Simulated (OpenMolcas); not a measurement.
## Single-point calculation, with input and output: GaH$_{2}$OF (charge +1) (part 1 of 2)

The run: single-point calculation of GaH$_{2}$OF, charge +1, multiplicity 2. Method and program: PBE0/cc-pVDZ, UKS (OpenMolcas 26.06).

The geometry is that of the parent species in another charge or spin state. The geometry comes from this level: PBE0-D4/def2-TZVP.

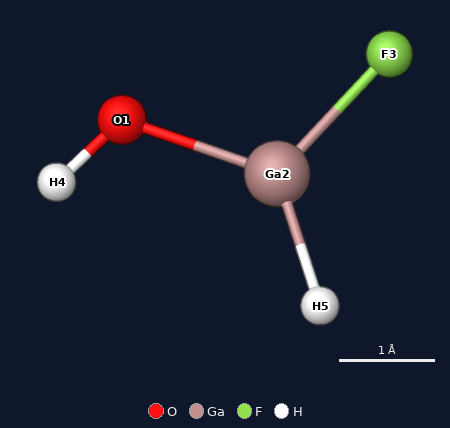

**Figure 1.** The structure (ball-and-stick view, seen at a tilt; atoms are numbered from 1 in the order of the input). Sticks mark near contacts. Bond lengths as drawn: F–Ga 1.75 Å, Ga–H 1.54 Å, Ga–O 1.77 Å and H–O 0.96 Å.

Input
```
&gateway
 baslib=$CurrDir
 coord
 5
 angstrom
 O       -1.130400      -0.588700      -0.283800
 Ga       0.383700       0.280500       0.015600
 F        0.438300       1.777800      -0.881200
 H       -1.210600      -1.420700       0.187200
 H        1.569000      -0.122600       0.920900
 basis=cc-pVDZ
 group=NoSym

&seward
 gridinput
 Grid=UltraFine
 End of Grid

&scf
 uhf
 charge=1
 spin=2
 ksdft=PBE0
 thresholds=1e-10 1e-07 1e-07 1e-05
 prorbitals=1 1
```

Run on 1 thread of Arm Neoverse V1, 24 GiB of memory available, shared host.

Launched with:
```bash
export MOLCAS_MEM=1860
pymolcas job.input > job.log
```

Log
```
--- Start Module: gateway ---

                                              &GATEWAY

                       available to each process: 1.9 GB of memory, 1 thread

 Basis Set     1 Label: O.CC-PVDZ
 Basis set is read from library:.
 basistype.tbl is not found

 Basis Set     2 Label: GA.CC-PVDZ
 Basis set is read from library:.
 basistype.tbl is not found

 Basis Set     3 Label: F.CC-PVDZ
 Basis set is read from library:.
 basistype.tbl is not found

 Basis Set     4 Label: H.CC-PVDZ
 Basis set is read from library:.
 basistype.tbl is not found

++    Symmetry information:
      ---------------------

                    Character Table for C1

                             E
                    a        1  x, y, xy, Rz, z, xz, Ry, yz, Rx, I
--

++    Basis set information:
      ----------------------

      Basis set label: O.CC-PVDZ.........

      Electronic valence basis set:
      ------------------
      Associated Effective Charge   8.000000 au
      Associated Actual Charge      8.000000 au
      Nuclear Model: Point charge

      Shell  nPrim  nBasis  Cartesian Spherical Contaminant
         s       9       3        X
         p       4       2        X
         d       1       1                 X

      Basis set label: GA.CC-PVDZ.........

      Electronic valence basis set:
      ------------------
      Associated Effective Charge  31.000000 au
      Associated Actual Charge     31.000000 au
      Nuclear Model: Point charge

      Shell  nPrim  nBasis  Cartesian Spherical Contaminant
         s      14       5        X
         p      11       4        X
         d       6       2                 X

      Basis set label: F.CC-PVDZ.........

      Electronic valence basis set:
      ------------------
      Associated Effective Charge   9.000000 au
      Associated Actual Charge      9.000000 au
      Nuclear Model: Point charge

      Shell  nPrim  nBasis  Cartesian Spherical Contaminant
         s       9       3        X
         p       4       2        X
         d       1       1                 X

      Basis set label: H.CC-PVDZ.........

      Electronic valence basis set:
      ------------------
      Associated Effective Charge   1.000000 au
      Associated Actual Charge      1.000000 au
      Nuclear Model: Point charge

      Shell  nPrim  nBasis  Cartesian Spherical Contaminant
         s       4       2        X
         p       1       1        X
--

++    Molecular structure info:
      -------------------------

                    ************************************************
                    **** Cartesian Coordinates / bohr, angstrom ****
                    ************************************************

     Center  Label                x              y              z                     x              y              z
        1      O1              -2.136146      -1.112482      -0.536304             -1.130400      -0.588700      -0.283800
        2      GA2              0.725088       0.530068       0.029480              0.383700       0.280500       0.015600
        3      F3               0.828267       3.359555      -1.665227              0.438300       1.777800      -0.881200
        4      H4              -2.287702      -2.684734       0.353757             -1.210600      -1.420700       0.187200
        5      H5               2.964980      -0.231680       1.740249              1.569000      -0.122600       0.920900

                    ***************************************
                    *    InterNuclear Distances / bohr    *
                    ***************************************

               1 O1            2 GA2           3 F3            4 H4            5 H5
    1 O1       0.000000
    2 GA2      3.347349        0.000000
    3 F3       5.482821        3.299799        0.000000
    4 H4       1.813051        4.417806        7.093588        0.000000
    5 H5       5.655086        2.919608        5.390712        5.960747        0.000000

                    *******************************************
                    *    InterNuclear Distances / angstrom    *
                    *******************************************

               1 O1            2 GA2           3 F3            4 H4            5 H5
    1 O1       0.000000
    2 GA2      1.771341        0.000000
    3 F3       2.901384        1.746178        0.000000
    4 H4       0.959425        2.337802        3.753765        0.000000
    5 H5       2.992543        1.544990        2.852642        3.154292        0.000000
--

            Nuclear Potential Energy            198.33910420 au

--- Stop Module: gateway /rc=_RC_ALL_IS_WELL_ ---

--- Start Module: seward ---

                                              &SEWARD

                       available to each process: 1.9 GB of memory, 1 thread

               SEWARD will generate:
                  Multipole Moment integrals up to order  2
                  Kinetic Energy integrals
                  Nuclear Attraction integrals (point charge)
                  One-Electron Hamiltonian integrals
                  Velocity integrals
                  Orbital angular momentum around (  0.3042   0.7517  -0.3405 )
                  Velocity quadrupole around (  0.3042   0.7517  -0.3405 )
                  Two-Electron Repulsion integrals

                   Integrals are discarded if absolute value <: 1.00E-14
                   Integral cutoff threshold is set to       <: 1.00E-16

            Nuclear Potential Energy            198.33910420 au

      Basis set specifications :
      Symmetry species         a
      Basis functions           65

--- Stop Module: seward /rc=_RC_ALL_IS_WELL_ ---
--- Module seward spent 1 second ---

--- Start Module: scf ---

                                                &SCF

                       available to each process: 1.9 GB of memory, 1 thread

++    Input section:
      --------------

      Header of the integral files:

      Cartesian coordinates in angstrom:
      -----------------------------------------------------
      No.  Label        X            Y            Z
      -----------------------------------------------------
       1   O1        -1.13040000  -0.58870000  -0.28380000
       2   GA2        0.38370000   0.28050000   0.01560000
       3   F3         0.43830000   1.77780000  -0.88120000
       4   H4        -1.21060000  -1.42070000   0.18720000
       5   H5         1.56900000  -0.12260000   0.92090000
      -----------------------------------------------------
      Nuclear repulsion energy =  198.33910420
--

++    Orbital specifications:
      -----------------------

      Symmetry species               1
                                     a
      Frozen orbitals                0
      Start temperature = 0.500
      End temperature   = 0.010
      Temperature Factor= 0.460
      Deleted orbitals               0
      Total number of orbitals      65
      Number of basis functions     65
--

      Molecular charge                           1.000

      Numerical integration parameters
      --------------------------------
      Radial quadrature type:                         MHL
      Size of radial grid:                            99
      Lebedev angular grid:                           41
      Angular grid pruned with the crowding factor:  1.00E+10
                                 and fading factor:  1.00E+01
      Screening threshold for integral computation:   1.00E-11
      Radial quadrature accuracy:                     1.00E-25
      Maximum batch size:                             128
      AO values are stored on disk
      The same grid will be used for all iterations.

      DFT functional specifications
      -----------------------------
      Using Libxc version: 6.2.2
      Please cite the following reference:
      S. Lehtola, C. Steigemann, M. J.T. Oliveira, and M. A.L. Marques.,  SoftwareX 7, 1–5 (2018) doi:10.1016/j.softx.2017.11.002

      * PBEH (PBE0)

++    Optimization specifications:
      ----------------------------

      SCF Algorithm: Conventional USCF
      D(i)-D(i-1) density differences are used
      Number of density matrices in core                 5
      Maximum number of NDDO SCF iterations            400
      Maximum number of HF SCF iterations              400
      Threshold for SCF energy change             1.00E-10
      Threshold for density matrix                1.00E-07
      Threshold for Fock matrix                   1.00E-07
      Threshold for linear dependence             1.00E-09
      Threshold at which DIIS is turned on        1.50E-01
      Maximum depth in the DIIS procedure                5
      Maximum depth in the BFGS Hessian update          30
      Threshold at which QNR/C2DIIS is turned on  7.50E-02
      Threshold for Norm(delta) (QNR/C2DIIS)      1.00E-05
      All orbitals punched on: UHFORB
--

      Input vectors read from INPORB
      Orbital file label: *Guess orbitals

++ Convergence information
                               UHF PBE0       iterations: Energy and convergence statistics

Iter     Tot. PBE0       One-elec.       Two-elec.     Energy      Max Dij or  Max Fij      DNorm      TNorm      AccCon     Time
         Energy          Energy          Energy        Change      Delta Norm                                                in Sec.

 The total and one-electron energies are shifted by a value of      2000. a.u.

   1   -95.732314878 -1329.418125136  1035.346706057   0.00E+00    1.80E-01*   1.26E+01*    1.24E+01   2.85E+02   None         1.
   2   -97.132970231 -1395.369703159  1099.897628726  -1.40E+00*   3.66E-01*   3.29E-01*    1.61E+01   2.92E+02   EDIIS        1.
   3   -94.042222971 -1366.686326357  1074.304999185   3.09E+00*   1.42E-01*   2.98E-01*    1.18E+01   2.90E+02   EDIIS        1.
   4   -99.838336820 -1373.455021547  1075.277580526  -5.80E+00*   8.31E-01*   6.22E-01*    1.25E+01   2.90E+02   EDIIS        1.
   5   -95.755363260 -1377.562393312  1083.467925851   4.08E+00*   3.36E-01*   1.20E-01*    1.17E+01   2.91E+02   EDIIS        1.
   6   -99.964945564 -1381.130107982  1082.826058217  -4.21E+00*   2.01E-01*   1.03E-01*    4.94E+00   2.91E+02   EDIIS        1.
   7  -100.053594476 -1381.283895273  1082.891196596  -8.86E-02*   1.63E-01*   7.37E-02*    2.63E+00   2.91E+02   EDIIS        1.
   8  -100.105795155 -1380.138414425  1081.693515069  -5.22E-02*   1.95E-01*   8.39E-02*    2.43E+00   2.90E+02   EDIIS        1.
   9  -100.240330244 -1378.916649216  1080.337214770  -1.35E-01*   8.67E-02*   4.68E-02*    1.52E+00   2.90E+02   EDIIS        1.
  10  -100.259832682 -1380.632078895  1082.033142012  -1.95E-02*   5.18E-01*   4.85E-02*    1.22E+00   2.91E+02   EDIIS        1.
  11  -100.267685339 -1379.599321677  1080.992532137  -7.85E-03*   4.61E-02*   2.04E-02*    1.09E+00   2.90E+02   EDIIS        1.

       Fermi aufbau procedure completed!
      nOcc(alpha)=   25
      nOcc(beta) =   24
```

The OpenMolcas run behind this (5 atoms in its input) took 59 s of wall time on one thread of Arm Neoverse V1. The machine was shared with other jobs, which can slow a run.
